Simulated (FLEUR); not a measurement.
**A series of single points on PbTe**

System: PbTe (Fm-3m, 2 atoms in the cell).
Method: Kohn-Sham DFT of a periodic cell, PBE, all-electron, no spin polarisation (FLEUR MaX-R8.1 (later development tree)).

The 7 runs differ only in the geometry, by an even scaling of the cell at fixed fractional positions. The structure derives from an entry of the Crystallography Open Database.

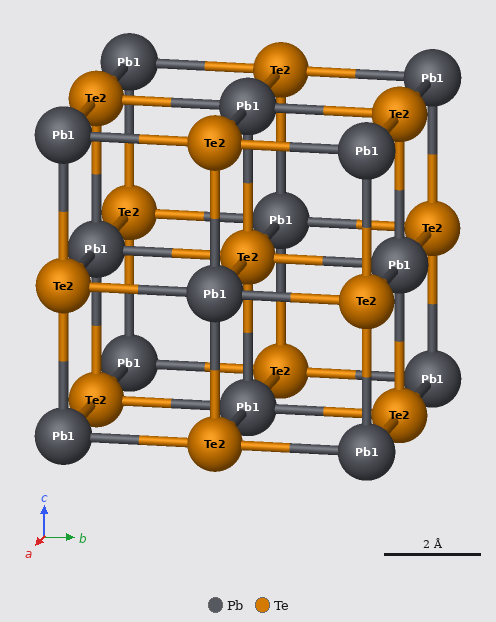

Figure 1. The structure of run 4 (ball-and-stick view of the cell 4 times as large as that of the calculation, set on its symmetry axes, seen slightly off an axis; atoms are numbered from 1 in the order of the input).

## Input of run 4
```
<?xml version="1.0" encoding="UTF-8" standalone="no"?>
<fleurInput fleurInputVersion="0.39">
   <comment>
      TePb                                                                                                
   </comment>
   <calculationSetup>
      <cutoffs Kmax="4.1" Gmax="12.7" GmaxXC="12.7" numbands="0"/>
      <scfLoop itmax="60" minDistance="0.00001" maxIterBroyd="15" imix="Anderson" alpha="0.05" precondParam="0.0" spinf="2.0" sdNocoIR="T"/>
      <coreElectrons ctail="T" frcor="F" kcrel="0" coretail_lmax="0"/>
      <xcFunctional name="pbe" relativisticCorrections="F"/>
      <magnetism jspins="1"/>
      <soc l_soc="F" theta="0.0" phi="0.0" spav="F"/>
      <expertModes spex="0" secvar="F"/>
      <geometryOptimization l_f="T" forcealpha="1.0" forcemix="BFGS" epsdisp="0.0005" epsforce="0.0002"/>
      <ldaU l_linMix="F" mixParam="0.05" spinf="1.0"/>
   </calculationSetup>
   <cell>
      <bzIntegration valenceElectrons="42.0" mode="hist" fermiSmearingEnergy="0.00183747">
         <kPointListSelection listName="default-1"/>
         <!-- k-points included here -->
         <xi:include xmlns:xi="http://www.w3.org/2001/XInclude" href="kpts.xml"> </xi:include>
      </bzIntegration>
      <!-- symmetry operations included here -->
      <xi:include xmlns:xi="http://www.w3.org/2001/XInclude" href="sym.xml"> </xi:include>
      <bulkLattice scale="1.0">
         <bravaisMatrix>
            <row-1>    0.0000000000000000     6.1057051085825993     6.1057051085825993</row-1>
            <row-2>    6.1057051085825993     0.0000000000000000     6.1057051085825993</row-2>
            <row-3>    6.1057051085825993     6.1057051085825993     0.0000000000000000</row-3>
         </bravaisMatrix>
      </bulkLattice>
   </cell>
   <atomSpecies>
      <species name="Lead (Pb)" element="Pb" atomicNumber="82">
         <mtSphere radius="2.66" gridPoints="879" logIncrement="0.015"/>
         <atomicCutoffs lmax="11" lnonsphr="8"/>
         <electronConfig flipSpins="F">
            <coreConfig>(1s1/2) (2s1/2) (2p1/2) (2p3/2) (3s1/2) (3p1/2) (3p3/2) (4s1/2) (3d3/2) (3d5/2) (4p1/2) (4p3/2) (4d3/2) (4d5/2) (4f5/2) (4f7/2) (5s1/2)</coreConfig>
            <valenceConfig>(5p1/2) (5p3/2) (6s1/2) (5d3/2) (5d5/2) (6p1/2) (6p3/2)</valenceConfig>
            <stateOccupation state="(6p1/2)" spinUp="0.333333" spinDown="0.333333"/>
            <stateOccupation state="(6p3/2)" spinUp="0.666667" spinDown="0.666667"/>
         </electronConfig>
         <energyParameters s="6" p="6" d="5" f="5"/>
         <lo type="SCLO" l="1" n="5" eDeriv="0"/>
         <lo type="SCLO" l="1" n="5" eDeriv="1"/>
         <lo type="SCLO" l="0" n="6" eDeriv="2"/>
         <lo type="SCLO" l="2" n="5" eDeriv="2"/>
         <lo type="SCLO" l="3" n="5" eDeriv="2"/>
      </species>
      <species name="Tellurium (Te)" element="Te" atomicNumber="52">
         <mtSphere radius="2.66" gridPoints="879" logIncrement="0.015"/>
         <atomicCutoffs lmax="11" lnonsphr="8"/>
         <electronConfig flipSpins="F">
            <coreConfig>(1s1/2) (2s1/2) (2p1/2) (2p3/2) (3s1/2) (3p1/2) (3p3/2) (4s1/2) (3d3/2) (3d5/2)</coreConfig>
            <valenceConfig>(4p1/2) (4p3/2) (5s1/2) (4d3/2) (4d5/2) (5p1/2) (5p3/2)</valenceConfig>
            <stateOccupation state="(5p1/2)" spinUp="0.666667" spinDown="0.666667"/>
            <stateOccupation state="(5p3/2)" spinUp="1.333333" spinDown="1.333333"/>
         </electronConfig>
         <energyParameters s="5" p="5" d="5" f="4"/>
         <lo type="SCLO" l="1" n="4" eDeriv="0"/>
         <lo type="SCLO" l="1" n="4" eDeriv="1"/>
         <lo type="SCLO" l="2" n="4" eDeriv="0"/>
         <lo type="SCLO" l="2" n="4" eDeriv="1"/>
         <lo type="SCLO" l="0" n="5" eDeriv="2"/>
         <lo type="SCLO" l="3" n="4" eDeriv="2"/>
      </species>
   </atomSpecies>
   <atomGroups>
      <atomGroup species="Lead (Pb)">
         <relPos label="                   1">.0000000000 .0000000000 .0000000000</relPos>
         <force calculate="T" relaxXYZ="TTT"/>
      </atomGroup>
      <atomGroup species="Tellurium (Te)">
         <relPos label="                   2">1.000/2.000 1.000/2.000 1.000/2.000</relPos>
         <force calculate="T" relaxXYZ="TTT"/>
      </atomGroup>
   </atomGroups>
   <output dos="F" band="F" slice="F">
      <checks vchk="F" cdinf="F"/>
      <bandDOS minEnergy="-.5*Htr" maxEnergy="0.5*Htr" sigma="0.015" storeEVData="T"/>
      <vacuumDOS vacdos="F" integ="F" star="F" nstars="0" locx1="0.0" locy1="0.0" locx2="0.0" locy2="0.0" nstm="0" tworkf="0.0"/>
      <unfoldingBand unfoldBand="F" supercellX="1" supercellY="1" supercellZ="1"/>
      <plotting iplot="0" polar="F">
         <plot TwoD="T" vec1="  1.0  0.0  0.0" vec2="  0.0  1.0  0.0" vec3="  0.0  0.0  1.0" zero="  0.0  0.0  0.0" file="plot"/>
      </plotting>
      <chargeDensitySlicing numkpt="0" minEigenval="0.0" maxEigenval="0.0" nnne="0" pallst="F"/>
      <specialOutput eonly="F"/>
      <moessbauerParams electricFieldGradient="T" isomerShift="T" coreHyperfine="T" valenceHyperfine="T"/>
      <magneticCircularDichroism mcd="F" energyLo="-10.0" energyUp="0.0"/>
   </output>
  <!-- We include the file relax.xml here to enable relaxations (see documentation) -->
  <xi:include xmlns:xi="http://www.w3.org/2001/XInclude" href="relax.xml"> <xi:fallback/> </xi:include>
</fleurInput>
```

Command:
```bash
inpgen -f crystal.txt -profile fastHighL; fleur_MPI
```

Lattice vectors (Å) and fractional positions of run 4:
```
   0.000000    3.231000    3.231000
   3.231000    0.000000    3.231000
   3.231000    3.231000    0.000000
Pb  0.000000  0.000000  0.000000
Te  0.500000  0.500000  0.500000
```

Run 3 has the same physical settings and fractional positions; its lattice vectors (Å) are:
```
   0.000000    3.209315    3.209315
   3.209315    0.000000    3.209315
   3.209315    3.209315    0.000000
```

## Results, with one run withheld

| run | volume per atom (Å³) | free energy per atom, from the lowest run given (meV) | gap on the mesh (eV) |
| --- | --- | --- | --- |
| 1 | 31.706 | 58.05 | 0.91 |
| 2 | 32.380 | 37.44 | 0.95 |
| 3 | 33.055 | ? | ? |
| 4 | 33.730 | 10.70 | 1.01 |
| 5 | 34.404 | 3.63 | 1.04 |
| 6 | 35.079 | 0.18 | 1.06 |
| 7 | 35.753 | 0.00 | 1.09 |

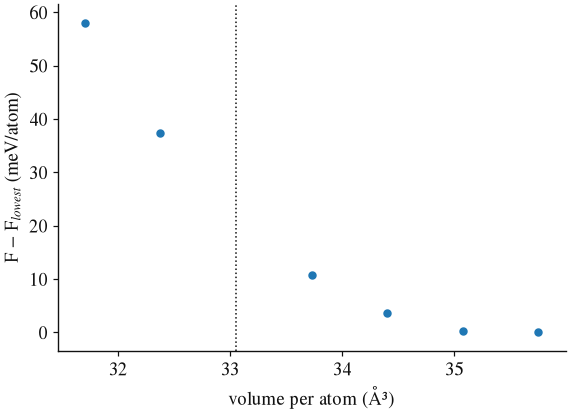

Figure 2. Free energy per atom of the runs given; the dotted line marks run 3.

Fit the runs given and predict run 3.

A cubic polynomial in V^(−2/3) (the Birch–Murnaghan form), fitted to the 6 runs given, misses them by under 0.01 meV per atom. With x = V^(−2/3) − 0.09567 Å⁻², it reads F = 9.8637 + 6786.9 x + 1.1434e+06 x² + 3.4567e+06 x³ (meV per atom). At run 3 it gives 21.82 meV per atom, and the run itself gives 21.83. The fit has its minimum at 35.453 Å³ per atom, where V d²F/dV² gives 38.4 GPa: the bulk modulus at this level, since symmetry fixes the shape and the positions. The gap on the mesh goes, without turning, from 0.91 eV in run 1 to 1.09 eV in run 7; run 3 has 0.98 eV. These are gaps of this functional on this mesh, which can miss the band edges; they aren't the measured gap.

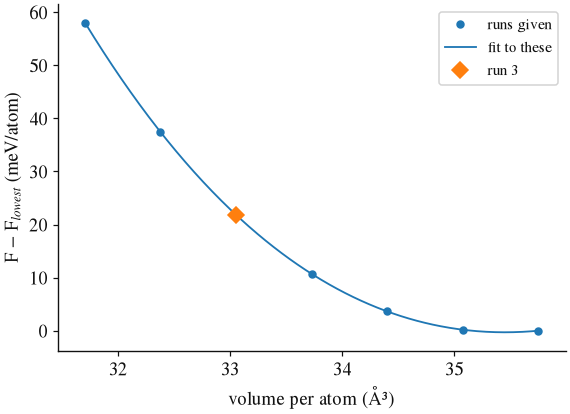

Figure 3. The fit and the withheld run.

## Output (run 3)
```
Welcome to FLEUR        (www.flapw.de)
      MaX-Release 8.1          (www.max-centre.eu)

 ========== k-point set info ==========
 Selected k-point list: default-1
 k-point list type: mesh
 7 x 7 x 7
 Number of k points: 20

 ------------Calculation Setup---------------------------
 Number of MPI-tasks      :            1
 Number of PE/node        :            1
 Number of OMP-threads    :            1
 Most efficient MPI parallelization for:
           1           2           4           5          10          20
 Additional eigenvalue parallelization possible
 Number of basis functions:          615
 Approximate size of matrices (H+S) per k-point:         0.006 GB
 --------------------------------------------------------

 Iteration:     1   Distance:       8.33481260 me/bohr^3

 Iteration:     2   Distance:       7.80879239 me/bohr^3

 Iteration:     3   Distance:       3.18440258 me/bohr^3

 Iteration:     4   Distance:       0.90308822 me/bohr^3

 Iteration:     5   Distance:       0.65824078 me/bohr^3

 Iteration:     6   Distance:       0.07080800 me/bohr^3

 Iteration:     7   Distance:       0.05583317 me/bohr^3

 Iteration:     8   Distance:       0.01635228 me/bohr^3

 Iteration:     9   Distance:       0.00175720 me/bohr^3

 Iteration:    10   Distance:       0.00084198 me/bohr^3

 Iteration:    11   Distance:       0.00054773 me/bohr^3

 Iteration:    12   Distance:       0.00009052 me/bohr^3

 Iteration:    13   Distance:       0.00005594 me/bohr^3

 Iteration:    14   Distance:       0.00000917 me/bohr^3

 ********************************************************************
 Run finished successfully
 Stop message:
   all done
 ********************************************************************
```

Notes: Spin–orbit coupling is left out, which matters for Pb.

Wall time of the runs with 2 atoms in the input: PBE equation of state (6 runs), 43 to 54 s each; PBE single point, 75 s. They ran on one thread of Arm Neoverse V1. This isn't a like-for-like benchmark. The hosts were shared with other jobs, which can slow a run.
